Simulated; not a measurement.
# The series with 17 electrons, Cl to Ts¹⁰⁰⁺

What does a rising nuclear charge do to the levels of a fixed set of electrons? The series is run ion by ion, all in [Ne] 3s2 3p5.

Method: Dirac Kohn-Sham, PBEsol, spin-unpolarised, spherical densities, finite nucleus; open shells fill j = l - 1/2 first. Code: a radial shooting solver on a logarithmic mesh, Libxc functionals.

## 1. The system

```
electrons     : 17
ions          : Cl, Ti⁵⁺, Co¹⁰⁺, Ge¹⁵⁺, Rb²⁰⁺, Mo²⁵⁺, Ag³⁰⁺, Te³⁵⁺, La⁴⁰⁺, Sm⁴⁵⁺, Ho⁵⁰⁺, Hf⁵⁵⁺, Ir⁶⁰⁺, Pb⁶⁵⁺, Fr⁷⁰⁺, U⁷⁵⁺, Bk⁸⁰⁺, No⁸⁵⁺, Bh⁹⁰⁺, Cn⁹⁵⁺, Ts¹⁰⁰⁺
configuration : [Ne] 3s2 3p5
```

In the logs a row gives level, spin channel, occupation and eigenvalue; Etot, Ekin, Encl (electron-nucleus), Eh (Hartree) and Exc are energies, all in hartree; err is the last residual, it the number of iterations.

## 2. Cl

The run's settings:

```text
Z 17
configuration [Ne] 3s2 3p5
relativity Dirac
functional pbe_sol,pbe_sol
spin unpolarised
j_filling energy
nucleus finite rms 3.3654 fm
c 137.035999084
```

The log of the run:

```text
1s1/2   1   2.0000        -100.93221675
2s1/2   1   2.0000          -9.26605292
2p1/2   1   2.0000          -7.07421412
2p3/2   1   4.0000          -7.01197935
3s1/2   1   2.0000          -0.75738895
3p1/2   1   2.0000          -0.31743577
3p3/2   1   3.0000          -0.31286807
Etot -460.7433091821748
Ekin 463.06151319302245
Encl -1099.8686583678543
Eh 203.42982370767146
Exc -27.365987715014327
err 5.836171649008632e-10
it 13
```

Highest occupied level: 3p3/2 at -8.514 eV.

Radial moments (bohr):

```
level  occupation  energy (eV)      <r>  outermost maximum (interpolated)  90 % within  nodes
1s1/2           2      -2746.5  0.09106                            0.0595        0.163      0
2s1/2           2      -252.14   0.4447                             0.362        0.696      1
2p1/2           2      -192.50   0.4057                             0.301        0.674      0
2p3/2           4      -190.81   0.4080                             0.302        0.678      0
3s1/2           2      -20.610    1.537                              1.28         2.34      2
3p1/2           2       -8.638    1.837                              1.43         2.92      1
3p3/2           3       -8.514    1.847                              1.43         2.93      1
```

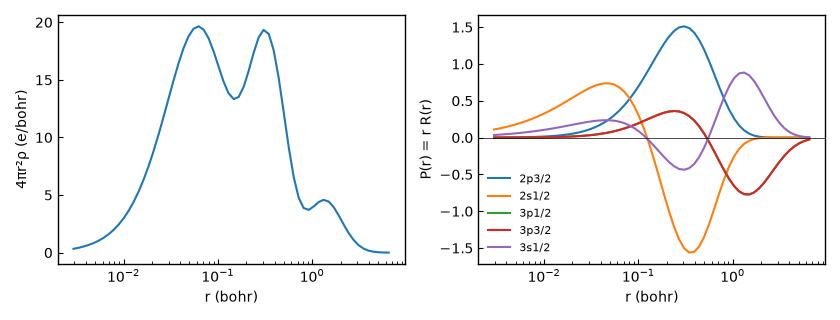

Left: shells in the radial density. Right: radial functions of the outer levels.

## 3. Ti⁵⁺

The run's settings:

```text
Z 22
configuration [Ne] 3s2 3p5 4s0 3d0
relativity Dirac
functional pbe_sol,pbe_sol
spin unpolarised
j_filling energy
nucleus finite rms 3.5921 fm
c 137.035999084
```

The log of the run:

```text
1s1/2   1   2.0000        -181.67428073
2s1/2   1   2.0000         -22.69404770
2p1/2   1   2.0000         -19.44727946
2p3/2   1   4.0000         -19.23513433
3s1/2   1   2.0000          -4.96037205
3p1/2   1   2.0000          -4.06779203
3p3/2   1   3.0000          -4.03879273
4s1/2   1   0.0000          -1.81087336
3d3/2   1   0.0000          -2.66236721
3d5/2   1   0.0000          -2.65909379
Etot -845.6103869861308
Ekin 853.9757734466582
Encl -1963.6426087918767
Eh 302.7559811161308
Exc -38.69953275704317
err 8.5007124237931e-10
it 13
```

Highest occupied level: 3p3/2 at -109.90 eV.

## 4. Co¹⁰⁺

The run's settings:

```text
Z 27
configuration [Ne] 3s2 3p5 4s0 3d0
relativity Dirac
functional pbe_sol,pbe_sol
spin unpolarised
j_filling energy
nucleus finite rms 3.7875 fm
c 137.035999084
```

The log of the run:

```text
1s1/2   1   2.0000        -288.41672248
2s1/2   1   2.0000         -42.78623065
2p1/2   1   2.0000         -38.44216301
2p3/2   1   4.0000         -37.89624732
3s1/2   1   2.0000         -12.14068572
3p1/2   1   2.0000         -10.78564662
3p3/2   1   3.0000         -10.69109188
4s1/2   1   0.0000          -5.33097984
3d3/2   1   0.0000          -8.55675191
3d5/2   1   0.0000          -8.54137546
Etot -1353.7075301903717
Ekin 1375.0648694250349
Encl -3079.0788327051114
Eh 400.3113724556249
Exc -50.00493936592015
err 9.4510446199477e-10
it 13
```

The top filled level is 3p3/2, -290.92 eV.

## 5. Ge¹⁵⁺

The run's settings:

```text
Z 32
configuration [Ne] 3s2 3p5 4s0 3d0
relativity Dirac
functional pbe_sol,pbe_sol
spin unpolarised
j_filling energy
nucleus finite rms 4.0742 fm
c 137.035999084
```

The log of the run:

```text
1s1/2   1   2.0000        -421.52419088
2s1/2   1   2.0000         -69.53114177
2p1/2   1   2.0000         -64.05208988
2p3/2   1   4.0000         -62.87315466
3s1/2   1   2.0000         -22.23523063
3p1/2   1   2.0000         -20.40830694
3p3/2   1   3.0000         -20.17671753
4s1/2   1   0.0000         -10.48701223
3d3/2   1   0.0000         -17.31415217
3d5/2   1   0.0000         -17.26987449
Etot -1986.6979231516668
Ekin 2032.1473592074315
Encl -4455.556125141886
Eh 498.1235632540438
Exc -61.41272047125661
err 6.3042003418813264e-09
it 13
```

The top filled level is 3p3/2, -549.04 eV.

## 6. Rb²⁰⁺

The run's settings:

```text
Z 37
configuration [Ne] 3s2 3p5 4s0 3d0
relativity Dirac
functional pbe_sol,pbe_sol
spin unpolarised
j_filling energy
nucleus finite rms 4.2036 fm
c 137.035999084
```

The log of the run:

```text
1s1/2   1   2.0000        -581.57820412
2s1/2   1   2.0000        -103.06693291
2p1/2   1   2.0000         -96.41198999
2p3/2   1   4.0000         -94.15217353
3s1/2   1   2.0000         -35.27563603
3p1/2   1   2.0000         -32.96485390
3p3/2   1   3.0000         -32.48477648
4s1/2   1   0.0000         -17.28227732
3d3/2   1   0.0000         -28.90236479
3d5/2   1   0.0000         -28.80185857
Etot -2746.962708377044
Ekin 2833.0649863912954
Encl -6103.89423256417
Eh 596.8475887978736
Exc -72.98105100204253
err 3.706434134217486e-09
it 14
```

3p3/2 is the highest filled level (-883.96 eV).

## 7. Mo²⁵⁺

The run's settings:

```text
Z 42
configuration [Ne] 3s2 3p5 4s0 3d0
relativity Dirac
functional pbe_sol,pbe_sol
spin unpolarised
j_filling energy
nucleus finite rms 4.4091 fm
c 137.035999084
```

The log of the run:

```text
1s1/2   1   2.0000        -769.31837542
2s1/2   1   2.0000        -143.59784313
2p1/2   1   2.0000        -135.71997303
2p3/2   1   4.0000        -131.74524340
3s1/2   1   2.0000         -51.32304715
3p1/2   1   2.0000         -48.51358998
3p3/2   1   3.0000         -47.62278251
4s1/2   1   0.0000         -25.73921676
3d3/2   1   0.0000         -43.32076032
3d5/2   1   0.0000         -43.12358007
Etot -3637.499633802796
Ekin 3787.8064814927166
Encl -8037.450571920034
Eh 696.902195340951
Exc -84.75773871642919
err 5.907543037076839e-09
it 13
```

The top filled level is 3p3/2, -1295.9 eV.

## 8. Ag³⁰⁺

The run's settings:

```text
Z 47
configuration [Ne] 3s2 3p5 4s0 3d0
relativity Dirac
functional pbe_sol,pbe_sol
spin unpolarised
j_filling energy
nucleus finite rms 4.5454 fm
c 137.035999084
```

The log of the run:

```text
1s1/2   1   2.0000        -985.65262801
2s1/2   1   2.0000        -191.38559178
2p1/2   1   2.0000        -182.22964485
2p3/2   1   4.0000        -175.67657540
3s1/2   1   2.0000         -70.45979569
3p1/2   1   2.0000         -67.13369147
3p3/2   1   3.0000         -65.60670875
4s1/2   1   0.0000         -35.89143731
3d3/2   1   0.0000         -60.58091042
3d5/2   1   0.0000         -60.23082570
Etot -4661.970990046725
Ekin 4908.910473963114
Encl -10272.740341406508
Eh 798.6494810395753
Exc -96.7906036429062
err 5.645937182433693e-09
it 13
```

The top filled level is 3p3/2, -1785.2 eV.

## 9. Te³⁵⁺

The run's settings:

```text
Z 52
configuration [Ne] 3s2 3p5 4s0 3d0
relativity Dirac
functional pbe_sol,pbe_sol
spin unpolarised
j_filling energy
nucleus finite rms 4.7423 fm
c 137.035999084
```

The log of the run:

```text
1s1/2   1   2.0000       -1231.67211492
2s1/2   1   2.0000        -246.75206795
2p1/2   1   2.0000        -236.25376438
2p3/2   1   4.0000        -225.97893940
3s1/2   1   2.0000         -92.78867953
3p1/2   1   2.0000         -88.92458662
3p3/2   1   3.0000         -86.45827611
4s1/2   1   0.0000         -47.78216055
3d3/2   1   0.0000         -80.70158361
3d5/2   1   0.0000         -80.12381911
Etot -5824.773074649064
Ekin 6211.949053506183
Encl -12830.039577610109
Eh 902.4485327503436
Exc -109.13108329548265
err 4.453319779445329e-09
it 13
```

The top filled level is 3p3/2, -2352.6 eV.

## 10. La⁴⁰⁺

The run's settings:

```text
Z 57
configuration [Ne] 3s2 3p5 4s0 3d0
relativity Dirac
functional pbe_sol,pbe_sol
spin unpolarised
j_filling energy
nucleus finite rms 4.855 fm
c 137.035999084
```

The log of the run:

```text
1s1/2   1   2.0000       -1508.68960992
2s1/2   1   2.0000        -310.08858969
2p1/2   1   2.0000        -298.17242867
2p3/2   1   4.0000        -282.69221792
3s1/2   1   2.0000        -118.43506379
3p1/2   1   2.0000        -114.00773537
3p3/2   1   3.0000        -110.20400200
4s1/2   1   0.0000         -61.46458039
3d3/2   1   0.0000        -103.70700831
3d5/2   1   0.0000        -102.80537364
Etot -7131.173117005996
Ekin 7716.354772317166
Encl -15734.373099227621
Eh 1008.6823767449439
Exc -121.83716684048471
err 3.431789552585392e-09
it 13
```

The top filled level is 3p3/2, -2998.8 eV.

## 11. Sm⁴⁵⁺

The run's settings:

```text
Z 62
configuration [Ne] 3s2 3p5 4s0 3d0
relativity Dirac
functional pbe_sol,pbe_sol
spin unpolarised
j_filling energy
nucleus finite rms 5.0819 fm
c 137.035999084
```

The log of the run:

```text
1s1/2   1   2.0000       -1818.25442174
2s1/2   1   2.0000        -381.86502086
2p1/2   1   2.0000        -368.44512785
2p3/2   1   4.0000        -345.86295783
3s1/2   1   2.0000        -147.54942881
3p1/2   1   2.0000        -142.52986360
3p3/2   1   3.0000        -136.87489737
4s1/2   1   0.0000         -77.00267549
3d3/2   1   0.0000        -129.62624106
3d5/2   1   0.0000        -128.28013095
Etot -8587.403874587277
Ekin 9446.147268676463
Encl -19016.348184692557
Eh 1117.7720119438081
Exc -134.97497051499028
err 2.8238655187755063e-09
it 13
```

The top filled level is 3p3/2, -3724.6 eV.

## 12. Ho⁵⁰⁺

The run's settings:

```text
Z 67
configuration [Ne] 3s2 3p5 4s0 3d0
relativity Dirac
functional pbe_sol,pbe_sol
spin unpolarised
j_filling energy
nucleus finite rms 5.2022 fm
c 137.035999084
```

The log of the run:

```text
1s1/2   1   2.0000       -2162.24469344
2s1/2   1   2.0000        -462.65121623
2p1/2   1   2.0000        -447.62687418
2p3/2   1   4.0000        -415.54375615
3s1/2   1   2.0000        -180.31324945
3p1/2   1   2.0000        -174.66749701
3p3/2   1   3.0000        -166.50627639
4s1/2   1   0.0000         -94.47338395
3d3/2   1   0.0000        -158.49283558
3d5/2   1   0.0000        -156.55408533
Etot -10200.962877590846
Ekin 11431.778843975884
Encl -22714.317780381643
Eh 1230.1993246377892
Exc -148.62326582287562
err 2.373520710510421e-09
it 13
```

The top filled level is 3p3/2, -4530.9 eV.

## 13. Hf⁵⁵⁺

The run's settings:

```text
Z 72
configuration [Ne] 3s2 3p5 4s0 3d0
relativity Dirac
functional pbe_sol,pbe_sol
spin unpolarised
j_filling energy
nucleus finite rms 5.347 fm
c 137.035999084
```

The log of the run:

```text
1s1/2   1   2.0000       -2542.87501846
2s1/2   1   2.0000        -553.13120909
2p1/2   1   2.0000        -536.39023800
2p3/2   1   4.0000        -491.79338631
3s1/2   1   2.0000        -216.94326437
3p1/2   1   2.0000        -210.63319027
3p3/2   1   3.0000        -199.13784054
4s1/2   1   0.0000        -113.96822239
3d3/2   1   0.0000        -190.34484874
3d5/2   1   0.0000        -187.63442143
Etot -11980.732140151182
Ekin 13711.310788010716
Encl -26875.68567996985
Eh 1346.5178920994863
Exc -162.87514029153292
err 2.0343666562834683e-09
it 13
```

The top filled level is 3p3/2, -5418.8 eV.

## 14. Ir⁶⁰⁺

The run's settings:

```text
Z 77
configuration [Ne] 3s2 3p5 4s0 3d0
relativity Dirac
functional pbe_sol,pbe_sol
spin unpolarised
j_filling energy
nucleus finite rms 5.4032 fm
c 137.035999084
```

The log of the run:

```text
1s1/2   1   2.0000       -2962.85603139
2s1/2   1   2.0000        -654.14195554
2p1/2   1   2.0000        -635.55505354
2p3/2   1   4.0000        -574.67608017
3s1/2   1   2.0000        -257.70218841
3p1/2   1   2.0000        -250.68392815
3p3/2   1   3.0000        -234.81357803
4s1/2   1   0.0000        -135.59736492
3d3/2   1   0.0000        -225.22472480
3d5/2   1   0.0000        -221.52922097
Etot -13937.501716084285
Ekin 16334.023754653119
Encl -31561.067148299284
Eh 1467.387484299052
Exc -177.84580673717198
err 1.780393681315804e-09
it 13
```

Highest occupied level: 3p3/2 at -6389.6 eV.

## 15. Pb⁶⁵⁺

The run's settings:

```text
Z 82
configuration [Ne] 3s2 3p5 4s0 3d0
relativity Dirac
functional pbe_sol,pbe_sol
spin unpolarised
j_filling energy
nucleus finite rms 5.5012 fm
c 137.035999084
```

The log of the run:

```text
1s1/2   1   2.0000       -3425.38847971
2s1/2   1   2.0000        -766.69506751
2p1/2   1   2.0000        -746.12920248
2p3/2   1   4.0000        -664.26188954
3s1/2   1   2.0000        -302.90517057
3p1/2   1   2.0000        -295.13252035
3p3/2   1   3.0000        -273.58198960
4s1/2   1   0.0000        -159.49207311
3d3/2   1   0.0000        -263.17950513
3d5/2   1   0.0000        -258.24746413
Etot -16084.135804816266
Ekin 19362.439790838398
Encl -36846.49020478848
Eh 1593.5900913907212
Exc -193.6754822569015
err 1.5879581220054976e-09
it 13
```

The top filled level is 3p3/2, -7444.5 eV.

## 16. Fr⁷⁰⁺

The run's settings:

```text
Z 87
configuration [Ne] 3s2 3p5 4s0 3d0
relativity Dirac
functional pbe_sol,pbe_sol
spin unpolarised
j_filling energy
nucleus finite rms 5.6951 fm
c 137.035999084
```

The log of the run:

```text
1s1/2   1   2.0000       -3934.31581408
2s1/2   1   2.0000        -892.02688155
2p1/2   1   2.0000        -869.36525870
2p3/2   1   4.0000        -760.62613643
3s1/2   1   2.0000        -352.93364067
3p1/2   1   2.0000        -344.36326758
3p3/2   1   3.0000        -315.49609060
4s1/2   1   0.0000        -185.80988723
3d3/2   1   0.0000        -304.26085524
3d5/2   1   0.0000        -297.79884054
Etot -18436.189952373916
Ekin 22877.285495017175
Encl -42829.0104977773
Eh 1726.074463785756
Exc -210.53941339954656
err 1.4420197953509512e-09
it 13
```

3p3/2 is the highest filled level (-8585.1 eV).

## 17. U⁷⁵⁺

The run's settings:

```text
Z 92
configuration [Ne] 3s2 3p5 4s0 3d0
relativity Dirac
functional pbe_sol,pbe_sol
spin unpolarised
j_filling energy
nucleus finite rms 5.8571 fm
c 137.035999084
```

The log of the run:

```text
1s1/2   1   2.0000       -4494.50563182
2s1/2   1   2.0000       -1031.69769542
2p1/2   1   2.0000       -1006.84373686
2p3/2   1   4.0000        -863.84768107
3s1/2   1   2.0000        -408.26237171
3p1/2   1   2.0000        -398.85479990
3p3/2   1   3.0000        -360.61309597
4s1/2   1   0.0000        -214.74483090
3d3/2   1   0.0000        -348.52482356
3d5/2   1   0.0000        -340.19330599
Etot -21013.211102595367
Ekin 26988.270663927848
Encl -49638.85491791177
Eh 1866.0419581451806
Exc -228.66880675662355
err 1.3418093032340114e-09
it 13
```

3p3/2 is the highest filled level (-9812.8 eV).

## 18. Bk⁸⁰⁺

The run's settings:

```text
Z 97
configuration [Ne] 3s2 3p5 4s0 3d0
relativity Dirac
functional pbe_sol,pbe_sol
spin unpolarised
j_filling energy
nucleus finite rms 5.8153 fm
c 137.035999084
```

The log of the run:

```text
1s1/2   1   2.0000       -5112.40591613
2s1/2   1   2.0000       -1187.74658111
2p1/2   1   2.0000       -1160.60062936
2p3/2   1   4.0000        -974.00633231
3s1/2   1   2.0000        -469.50161282
3p1/2   1   2.0000        -459.21478837
3p3/2   1   3.0000        -408.99386862
4s1/2   1   0.0000        -246.54325446
3d3/2   1   0.0000        -396.03141356
3d5/2   1   0.0000        -385.44048383
Etot -23840.678394086666
Ekin 31852.500314174336
Encl -57459.871909011534
Eh 2015.0772856355002
Exc -248.38408488497006
err 1.288559289342968e-09
it 13
```

3p3/2 is the highest filled level (-11129.3 eV).

## 19. No⁸⁵⁺

The run's settings:

```text
Z 102
configuration [Ne] 3s2 3p5 4s0 3d0
relativity Dirac
functional pbe_sol,pbe_sol
spin unpolarised
j_filling energy
nucleus finite rms 5.8989 fm
c 137.035999084
```

The log of the run:

```text
1s1/2   1   2.0000       -5794.92426467
2s1/2   1   2.0000       -1362.56443208
2p1/2   1   2.0000       -1333.28994169
2p3/2   1   4.0000       -1091.18952437
3s1/2   1   2.0000        -537.36223888
3p1/2   1   2.0000        -526.22145526
3p3/2   1   3.0000        -460.70504913
4s1/2   1   0.0000        -281.48936182
3d3/2   1   0.0000        -446.84661220
3d5/2   1   0.0000        -433.55128093
Etot -26947.808919226914
Ekin 37661.48274781412
Encl -66514.2952690372
Eh 2175.073210900387
Exc -270.0696089042211
err 1.2772919339163836e-09
it 13
```

The top filled level is 3p3/2, -12536.4 eV.

## 20. Bh⁹⁰⁺

The run's settings:

```text
Z 107
configuration [Ne] 3s2 3p5 4s0 3d0
relativity Dirac
functional pbe_sol,pbe_sol
spin unpolarised
j_filling energy
nucleus finite rms 5.9733 fm
c 137.035999084
```

The log of the run:

```text
1s1/2   1   2.0000       -6551.84916365
2s1/2   1   2.0000       -1559.41559830
2p1/2   1   2.0000       -1528.49283227
2p3/2   1   4.0000       -1215.47963353
3s1/2   1   2.0000        -612.79470991
3p1/2   1   2.0000        -600.90499698
3p3/2   1   3.0000        -515.81567957
4s1/2   1   0.0000        -319.95755401
3d3/2   1   0.0000        -501.03946386
3d5/2   1   0.0000        -484.53504056
Etot -30374.872367556025
Ekin 44705.337464585435
Encl -77134.60649728311
Eh 2348.6927737969263
Exc -294.2961086552781
err 1.3214711095154347e-09
it 13
```

Highest occupied level: 3p3/2 at -14036.1 eV.

## 21. Cn⁹⁵⁺

The run's settings:

```text
Z 112
configuration [Ne] 3s2 3p5 4s0 3d0
relativity Dirac
functional pbe_sol,pbe_sol
spin unpolarised
j_filling energy
nucleus finite rms 6.0716 fm
c 137.035999084
```

The log of the run:

```text
1s1/2   1   2.0000       -7395.09958545
2s1/2   1   2.0000       -1782.43686435
2p1/2   1   2.0000       -1751.15065409
2p3/2   1   4.0000       -1346.95918384
3s1/2   1   2.0000        -696.98418887
3p1/2   1   2.0000        -684.65338793
3p3/2   1   3.0000        -574.39898057
4s1/2   1   0.0000        -362.40781120
3d3/2   1   0.0000        -558.68385793
3d5/2   1   0.0000        -538.40100095
Etot -34172.87045318683
Ekin 53382.37161061265
Encl -89772.86755718841
Eh 2539.4649688025725
Exc -321.8394754136482
err 1.4389403172117958e-09
it 13
```

Highest occupied level: 3p3/2 at -15630.2 eV.

## 22. Ts¹⁰⁰⁺

The run's settings:

```text
Z 117
configuration [Ne] 3s2 3p5 4s0 3d0
relativity Dirac
functional pbe_sol,pbe_sol
spin unpolarised
j_filling energy
nucleus finite rms 6.1289 fm
c 137.035999084
```

The log of the run:

```text
1s1/2   1   2.0000       -8341.14507850
2s1/2   1   2.0000       -2037.29581946
2p1/2   1   2.0000       -2008.37251366
2p3/2   1   4.0000       -1485.69934989
3s1/2   1   2.0000        -791.51914384
3p1/2   1   2.0000        -779.40814474
3p3/2   1   3.0000        -636.52937828
4s1/2   1   0.0000        -409.44629171
3d3/2   1   0.0000        -619.85610396
3d5/2   1   0.0000        -595.15611088
Etot -38412.63311961338
Ekin 64300.04373625994
Encl -105111.29456238056
Eh 2752.4856558094525
Exc -353.8679493022224
err 1.6612751955203912e-09
it 13
```

3p3/2 is the highest filled level (-17320.8 eV).

## 23. All runs together

```
   ion  E (hartree)  ε(2p1/2) (eV)  ε(2p3/2) (eV)  ε(3s1/2) (eV)  ε(3p1/2) (eV)  ε(3p3/2) (eV)  <r>(3p3/2) (bohr)
    Cl   -460.74331        -192.50        -190.81        -20.610         -8.638         -8.514              1.847
  Ti⁵⁺   -845.61039        -529.19        -523.41        -134.98        -110.69        -109.90             0.9969
 Co¹⁰⁺  -1353.70753        -1046.1        -1031.2        -330.36        -293.49        -290.92             0.7016
 Ge¹⁵⁺  -1986.69792        -1742.9        -1710.9        -605.05        -555.34        -549.04             0.5438
 Rb²⁰⁺  -2746.96271        -2623.5        -2562.0        -959.90        -897.02        -883.96             0.4444
 Mo²⁵⁺  -3637.49963        -3693.1        -3585.0        -1396.6        -1320.1        -1295.9             0.3758
 Ag³⁰⁺  -4661.97099        -4958.7        -4780.4        -1917.3        -1826.8        -1785.2             0.3254
 Te³⁵⁺  -5824.77307        -6428.8        -6149.2        -2524.9        -2419.8        -2352.6             0.2868
 La⁴⁰⁺   -7131.1731        -8113.7        -7692.4        -3222.8        -3102.3        -2998.8             0.2562
 Sm⁴⁵⁺   -8587.4039       -10025.9        -9411.4        -4015.0        -3878.4        -3724.6             0.2313
 Ho⁵⁰⁺  -10200.9629       -12180.5       -11307.5        -4906.6        -4752.9        -4530.9             0.2107
 Hf⁵⁵⁺  -11980.7321       -14595.9       -13382.4        -5903.3        -5731.6        -5418.8             0.1933
 Ir⁶⁰⁺  -13937.5017       -17294.3       -15637.7        -7012.4        -6821.5        -6389.6             0.1784
 Pb⁶⁵⁺  -16084.1358         -20303       -18075.5        -8242.5        -8031.0        -7444.5             0.1655
 Fr⁷⁰⁺  -18436.1900         -23657         -20698        -9603.8        -9370.6        -8585.1             0.1542
  U⁷⁵⁺  -21013.2111         -27398         -23506       -11109.4       -10853.4        -9812.8             0.1442
 Bk⁸⁰⁺  -23840.6784         -31582         -26504       -12775.8       -12495.9       -11129.3             0.1354
 No⁸⁵⁺  -26947.8089         -36281         -29693       -14622.4       -14319.2       -12536.4             0.1274
 Bh⁹⁰⁺  -30374.8724         -41592         -33075       -16675.0       -16351.5       -14036.1             0.1202
 Cn⁹⁵⁺  -34172.8705         -47651         -36653       -18965.9       -18630.4       -15630.2             0.1137
Ts¹⁰⁰⁺  -38412.6331         -54651         -40428         -21538         -21209       -17320.8             0.1077
```

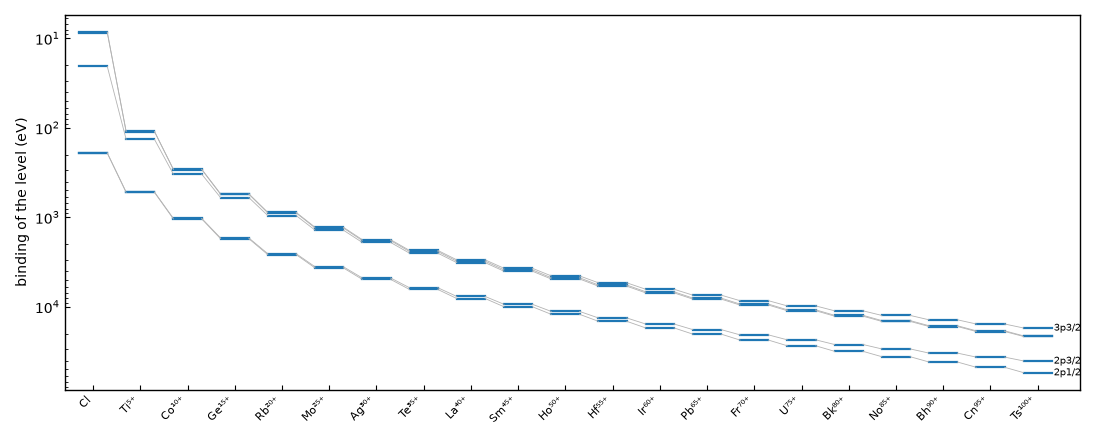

The outer levels along the series, on a logarithmic scale; empty levels red.

What this shows: From Cl to Ts¹⁰⁰⁺ the 3p3/2 level deepens by a factor 2034 and shrinks by a factor 17.1. The order of these tabulated levels, which need not hold every outer shell, does not change along the series. The configuration is held, so it need not be the ground state of every ion.

Time and hardware: 21 timed runs behind this took 0.05 to 0.06 s of wall time each (median 0.05 s), on one thread (processor not recorded).
